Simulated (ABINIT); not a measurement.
# Run report: CaGaSiH, effective mass calculation (part 1 of 3)

System: CaGaSiH (P3m1, 4 atoms in the cell).
Method: Kohn-Sham DFT of a periodic cell, PW91, spin-orbit coupling, unnamed-code PAW PBE default generated set, frozen core, no spin polarisation (ABINIT 10.8.3).

The structure derives from an entry of the Crystallography Open Database.

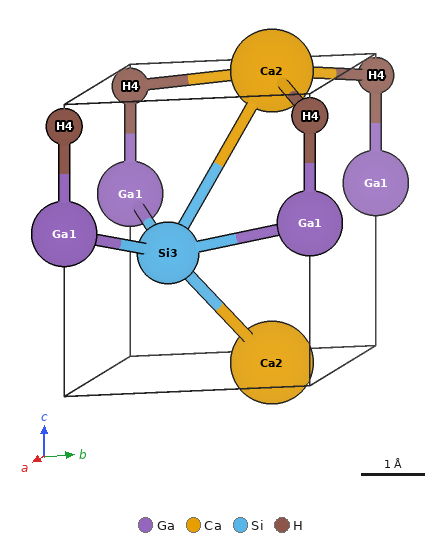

The structure as given in the input (ball-and-stick view of the cell of the calculation, seen slightly off an axis; atoms are numbered from 1 in the order of the input).

The input:
```
# Datasets
ndtset 3

# Pseudopotentials
pp_dirpath "./"
pseudos "Ga.GGA_PBE-dft.xml, Ca.GGA_PBE-dft.xml, Si.GGA_PBE-dft.xml, H.GGA_PBE-dft.xml"

# Structure
acell 3*1.0
rprim
     7.7310585485     0.0000000000     0.0000000000
    -3.8655292742     6.6952931011     0.0000000000
     0.0000000000     0.0000000000     9.0003875864
ntypat 4
znucl 31 20 14 1
natom 4
typat 1 2 3 4
xred
            0.0            0.0   0.5568000000
            1/3            2/3            0.0
            2/3            1/3   0.4337000000
            0.0            0.0   0.9250000000

# Plane-wave basis
ecut 15.4
pawecutdg 30.8
pawxcdev 0
pawovlp 30

# Exchange and correlation
ixc -109134

# Bands and occupations
occopt 1

# Spin
nspinor 2
nspden 1
pawspnorb 1

# SCF cycle
nstep 80
diemac 6.0

# Output
iomode 3
prteig 0
prtebands 0

# Dataset 1: ground state
kptopt1 4
ngkpt1 6 6 4
nshiftk1 1
shiftk1 0.0 0.0 0.0
nband1 28
tolvrs1 1.0e-11
prtden1 1
prtwf1 0

# Datasets 2 and 3: the band edges
kptopt2 0
nkpt2 2
kpt2
  0.0 0.0 1/2
  1/2 0.0 0.0
istwfk2 2*1
nband2 34
getden2 1
kptopt3 0
nkpt3 2
kpt3
  0.0 0.0 1/2
  1/2 0.0 0.0
istwfk3 2*1
nband3 34
getden3 1

# Dataset 2: bands at fixed density
iscf2 -2
nbdbuf2 2
tolwfr2 1.0e-20
nstep2 200

# Dataset 3: effective masses
iscf3 -3
getwfk3 2
rfelfd3 2
rfdir3 1 1 1
nqpt3 1
qpt3 0.0 0.0 0.0
tolwfr3 1.0e-20
nbdbuf3 2
nstep3 200
efmas3 1
efmas_bands3 27 28 29 30
efmas_calc_dirs3 1
efmas_n_dirs3 5
efmas_dirs3
  1 0 0
  0 1 0
  0 0 1
  1 1 0
  1 1 1
efmas_ntheta3 60
prtwf3 0
prtden3 0
prtpot3 0
```

Machine: 1 thread of Intel Xeon @ 2.50GHz (Skylake/Cascade Lake), 12 GiB of memory available, shared host.

Launch command:
```bash
abinit run.abi > log 2>&1
```

Output:
```
.Version 10.8.3 of ABINIT
 DATASET    1 : space group P3 (#143); Bravais hP (primitive hexag.)
================================================================================
 Values of the parameters that define the memory need for DATASET  1.
     intxc =       0    ionmov =       0      iscf =      17    lmnmax =      30
     lnmax =       8     mgfft =      32  mpssoang =       4    mqgrid =    3001
     natom =       4  nloc_mem =       2    nspden =       1   nspinor =       2
    nsppol =       1      nsym =       3    n1xccc =       1    ntypat =       4
    occopt =       1   xclevel =       2
       mpw =        1356          nfft =       28800          nkpt =          56
 PAW method is used; the additional fine FFT grid is defined by:
   mgfftf=        48    nfftf =     76800
================================================================================
================================================================================

 DATASET    2 : space group P3 (#143); Bravais hP (primitive hexag.)
================================================================================
 Values of the parameters that define the memory need for DATASET  2.
     intxc =       0    ionmov =       0      iscf =      -2    lmnmax =      30
     lnmax =       8     mgfft =      32  mpssoang =       4    mqgrid =    3001
     natom =       4  nloc_mem =       2    nspden =       1   nspinor =       2
    nsppol =       1      nsym =       3    n1xccc =       1    ntypat =       4
    occopt =       1   xclevel =       2
       mpw =        1342          nfft =       28800          nkpt =           2
 PAW method is used; the additional fine FFT grid is defined by:
   mgfftf=        48    nfftf =     76800
================================================================================
================================================================================

 DATASET    3 : space group P3 (#143); Bravais hP (primitive hexag.)
================================================================================
 Values of the parameters that define the memory need for DATASET  3 (RF).
     intxc =       0      iscf =      -3    lmnmax =      30     lnmax =       8
     mgfft =      32  mpssoang =       4    mqgrid =    3001     natom =       4
  nloc_mem =       2    nspden =       1   nspinor =       2    nsppol =       1
      nsym =       3    n1xccc =       1    ntypat =       4    occopt =       1
   xclevel =       2
      nfft =       28800          nkpt =           2
================================================================================
================================================================================

--------------------------------------------------------------------------------
------------- Echo of variables that govern the present computation ------------
--------------------------------------------------------------------------------
 -outvars: echo values of preprocessed input variables --------
            acell      1.0000000000E+00  1.0000000000E+00  1.0000000000E+00 Bohr
              amu      6.97230000E+01  4.00780000E+01  2.80855000E+01
                       1.00794000E+00
           diemac      6.00000000E+00
             ecut      1.54000000E+01 Hartree
           getden1          0
           getden2          1
           getden3          1
           getwfk1          0
           getwfk2          0
           getwfk3          2
             iscf1         17
             iscf2         -2
             iscf3         -3
                       outvar_i_n : Printing only first  50 k-points.
              ixc     -109134
           jdtset        1    2    3
                       outvar_i_n : Printing only first  50 k-points.
           kptopt1          4
           kptopt2          0
           kptopt3          0
         kptrlatt        6    0    0      0    6    0      0    0    4
          kptrlen1     3.60015503E+01
          kptrlen2     3.00000000E+01
          kptrlen3     3.00000000E+01
            natom           4
            nband1         28
            nband2         34
            nband3         34
           nbdbuf1          0
           nbdbuf2          2
           nbdbuf3          2
           ndtset           3
            ngfft          30      30      32
          ngfftdg          40      40      48
             nkpt1         56
             nkpt2          2
             nkpt3          2
             nqpt1          0
             nqpt2          0
             nqpt3          1
          nspinor           2
            nstep1         80
            nstep2        200
            nstep3        200
             nsym           3
           ntypat           4
        optdriver1          0
        optdriver2          0
        optdriver3          1
        pawcpxocc           2
        pawecutdg      3.08000000E+01 Hartree
          pawovlp      3.0000000000E+01
        pawspnorb           1
         pawxcdev           0
           prtden1          1
           prtden2          1
           prtden3          0
        prtebands           0
           prteig           0
            prtwf1          0
            prtwf2          1
            prtwf3          0
           rfelfd1          0
           rfelfd2          0
           rfelfd3          2
            rprim      7.7310585485E+00  0.0000000000E+00  0.0000000000E+00
                      -3.8655292742E+00  6.6952931011E+00  0.0000000000E+00
                       0.0000000000E+00  0.0000000000E+00  9.0003875864E+00
           shiftk1     0.00000000E+00  0.00000000E+00  0.00000000E+00
           shiftk2     5.00000000E-01  5.00000000E-01  5.00000000E-01
           shiftk3     5.00000000E-01  5.00000000E-01  5.00000000E-01
          spgroup         143
           tolvrs1     1.00000000E-11
           tolvrs2     0.00000000E+00
           tolvrs3     0.00000000E+00
           tolwfr1     0.00000000E+00
           tolwfr2     1.00000000E-20
           tolwfr3     1.00000000E-20
            typat      1  2  3  4
           useylm           1
                       outvars : Printing only first  50 k-points.
           xangst      0.0000000000E+00  0.0000000000E+00  2.6519270382E+00
                       1.7638931108E-11  2.3619976847E+00  0.0000000000E+00
                       2.0455499986E+00  1.1809988423E+00  2.0656263586E+00
                       0.0000000000E+00  0.0000000000E+00  4.4055899970E+00
            xcart      0.0000000000E+00  0.0000000000E+00  5.0114158081E+00
                       3.3332748949E-11  4.4635287341E+00  0.0000000000E+00
                       3.8655292743E+00  2.2317643670E+00  3.9034680962E+00
                       0.0000000000E+00  0.0000000000E+00  8.3253585174E+00
             xred      0.0000000000E+00  0.0000000000E+00  5.5680000000E-01
                       3.3333333333E-01  6.6666666667E-01  0.0000000000E+00
                       6.6666666667E-01  3.3333333333E-01  4.3370000000E-01
                       0.0000000000E+00  0.0000000000E+00  9.2500000000E-01
            znucl       31.00000   20.00000   14.00000    1.00000

================================================================================

 chkinp: Checking input parameters for consistency, jdtset=   1.

 chkinp: Checking input parameters for consistency, jdtset=   2.

 chkinp: Checking input parameters for consistency, jdtset=   3.

================================================================================
== DATASET  1 ==================================================================

--- !DatasetInfo
iteration_state: {dtset: 1, }
dimensions: {natom: 4, nkpt: 56, mband: 28, nsppol: 1, nspinor: 2, nspden: 1, mpw: 1356, }
cutoff_energies: {ecut:  15.4, pawecutdg:  30.8, }
electrons: {nelect:   2.80000000E+01, charge:   0.00000000E+00, occopt:   1.00000000E+00, tsmear:   1.00000000E-02, }
meta: {optdriver: 0, ionmov: 0, optcell: 0, iscf: 17, paral_kgb: 0, }
...

 Real(R)+Recip(G) space primitive vectors, cartesian coordinates (Bohr,Bohr^-1):
 R(1)=  7.7310585  0.0000000  0.0000000  G(1)=  0.1293484  0.0746793  0.0000000
 R(2)= -3.8655293  6.6952931  0.0000000  G(2)=  0.0000000  0.1493587  0.0000000
 R(3)=  0.0000000  0.0000000  9.0003876  G(3)=  0.0000000  0.0000000  0.1111063
 Unit cell volume ucvol=  4.6587539E+02 bohr^3
 Angles (23,13,12)=  9.00000000E+01  9.00000000E+01  1.20000000E+02 degrees

 Coarse grid specifications (used for wave-functions):

 getcut: wavevector=  0.0000  0.0000  0.0000  ngfft=  30  30  32
         ecut(hartree)=     15.400   => boxcut(ratio)=   2.01263

 Fine grid specifications (used for densities):

 getcut: wavevector=  0.0000  0.0000  0.0000  ngfft=  40  40  48
         ecut(hartree)=     30.800   => boxcut(ratio)=   2.07100

--- Pseudopotential description ------------------------------------------------
- pspini: atom type   1  psp file is ./Ga.GGA_PBE-dft.xml
 Pseudopotential format is: paw10
 basis_size (lnmax)=  8 (lmn_size= 30), orbitals=   0   0   1   1   2   2   2   3
 Spheres core radius: rc_sph= 2.63805767
 Shapefunction is NUMERIC type: directly read from atomic data file
 Radius for shape functions =  2.63805767
 Compensation charge density is not taken into account in XC energy/potential

- pspini: atom type   2  psp file is ./Ca.GGA_PBE-dft.xml
 Pseudopotential format is: paw10
 basis_size (lnmax)=  7 (lmn_size= 19), orbitals=   0   0   0   1   1   2   2
 Spheres core radius: rc_sph= 2.63805767
 Shapefunction is NUMERIC type: directly read from atomic data file
 Radius for shape functions =  2.63805767
 Compensation charge density is not taken into account in XC energy/potential

- pspini: atom type   3  psp file is ./Si.GGA_PBE-dft.xml
 Pseudopotential format is: paw10
 basis_size (lnmax)=  6 (lmn_size= 18), orbitals=   0   0   1   1   2   2
 Spheres core radius: rc_sph= 2.63805767
 Shapefunction is NUMERIC type: directly read from atomic data file
 Radius for shape functions =  2.63805767
 Compensation charge density is not taken into account in XC energy/potential

- pspini: atom type   4  psp file is ./H.GGA_PBE-dft.xml
 Pseudopotential format is: paw10
 basis_size (lnmax)=  3 (lmn_size=  5), orbitals=   0   0   1
 Spheres core radius: rc_sph= 1.25477815
 Shapefunction is NUMERIC type: directly read from atomic data file
 Radius for shape functions =  1.25477815
 Compensation charge density is not taken into account in XC energy/potential

   1.49920277E+03                                ecore*ucvol(ha*bohr**3)
--------------------------------------------------------------------------------

================================================================================

--- !BeginCycle
iteration_state: {dtset: 1, }
solver: {iscf: 17, nstep: 80, nline: 4, wfoptalg: 10, }
tolerances: {tolvrs: 1.00E-11, }
...

     iter   Etot(hartree)      deltaE(h)  residm     nres2
 ETOT  1  -120.61662323477    -1.206E+02 4.904E-01 2.528E+00
 ETOT  2  -120.88762906010    -2.710E-01 6.383E-02 8.197E-01
 ETOT  3  -120.88724931914     3.797E-04 1.299E-02 1.094E-01
 ETOT  4  -120.88732599349    -7.667E-05 8.867E-03 4.140E-02
 ETOT  5  -120.88724411626     8.188E-05 7.765E-04 1.776E-03
 ETOT  6  -120.88727319604    -2.908E-05 2.226E-04 2.037E-04
 ETOT  7  -120.88727660967    -3.414E-06 4.844E-05 1.532E-05
 ETOT  8  -120.88727730974    -7.001E-07 1.177E-05 1.818E-06
 ETOT  9  -120.88727747114    -1.614E-07 3.401E-06 2.164E-07
 ETOT 10  -120.88727751002    -3.888E-08 8.858E-07 2.423E-08
 ETOT 11  -120.88727752021    -1.019E-08 2.807E-07 7.026E-09
 ETOT 12  -120.88727752289    -2.671E-09 6.988E-08 9.883E-10
 ETOT 13  -120.88727752361    -7.262E-10 2.491E-08 6.890E-10
 ETOT 14  -120.88727752381    -1.946E-10 6.176E-09 1.888E-11
 ETOT 15  -120.88727752386    -5.627E-11 2.253E-09 1.132E-11
 ETOT 16  -120.88727752388    -1.633E-11 5.597E-10 5.302E-12

 At SCF step   16       nres2   =  5.30E-12 < tolvrs=  1.00E-11 =>converged.

 Cartesian components of stress tensor (hartree/bohr^3)
  sigma(1 1)=  4.64542652E-06  sigma(3 2)=  0.00000000E+00
  sigma(2 2)=  4.64542661E-06  sigma(3 1)=  0.00000000E+00
  sigma(3 3)=  2.73577386E-06  sigma(2 1)= -5.16192355E-14

--- !ResultsGS
iteration_state: {dtset: 1, }
comment   : Summary of ground state results
lattice_vectors:
- [  7.7310585,   0.0000000,   0.0000000, ]
- [ -3.8655293,   6.6952931,   0.0000000, ]
- [  0.0000000,   0.0000000,   9.0003876, ]
lattice_lengths: [   7.73106,    7.73106,    9.00039, ]
lattice_angles: [ 90.000,  90.000, 120.000, ] # degrees, (23, 13, 12)
lattice_volume:   4.6587539E+02
convergence: {deltae: -1.633E-11, res2:  5.302E-12, residm:  5.597E-10, diffor: null, }
etotal    :  -1.20887278E+02
entropy   :   0.00000000E+00
fermie    :   1.77543832E-01
cartesian_stress_tensor: # hartree/bohr^3
- [  4.64542652E-06,  -5.16192355E-14,   0.00000000E+00, ]
- [ -5.16192355E-14,   4.64542661E-06,   0.00000000E+00, ]
- [  0.00000000E+00,   0.00000000E+00,   2.73577386E-06, ]
pressure_GPa:  -1.1795E-01
xred      :
- [  0.0000E+00,   0.0000E+00,   5.5680E-01, Ga]
- [  3.3333E-01,   6.6667E-01,   0.0000E+00, Ca]
- [  6.6667E-01,   3.3333E-01,   4.3370E-01, Si]
- [  0.0000E+00,   0.0000E+00,   9.2500E-01,  H]
cartesian_forces: # hartree/bohr
- [ -0.00000000E+00,  -5.02712350E-30,  -1.63209939E-04, ]
- [ -0.00000000E+00,  -5.02712350E-30,  -1.26928000E-04, ]
- [ -0.00000000E+00,  -5.02712350E-30,  -9.24866327E-05, ]
- [ -0.00000000E+00,   1.50813705E-29,   3.82624572E-04, ]
force_length_stats: {min:   9.24866327E-05, max:   3.82624572E-04, mean:   1.91312286E-04, }
...

 Integrated electronic density in atomic spheres:
 ------------------------------------------------
 Atom  Sphere_radius  Integrated_density
    1        2.63806         12.50842201
    2        2.63806          8.42041171
    3        2.63806          3.39528988
    4        1.25478          0.67812179

================================================================================

 ----iterations are completed or convergence reached----
```

Run time: the ABINIT run behind this (4 atoms in its input) needed 14 min of wall time on one thread of Intel Xeon Platinum 8175M (Skylake/Cascade Lake). The machine was shared with other jobs, which can slow a run.
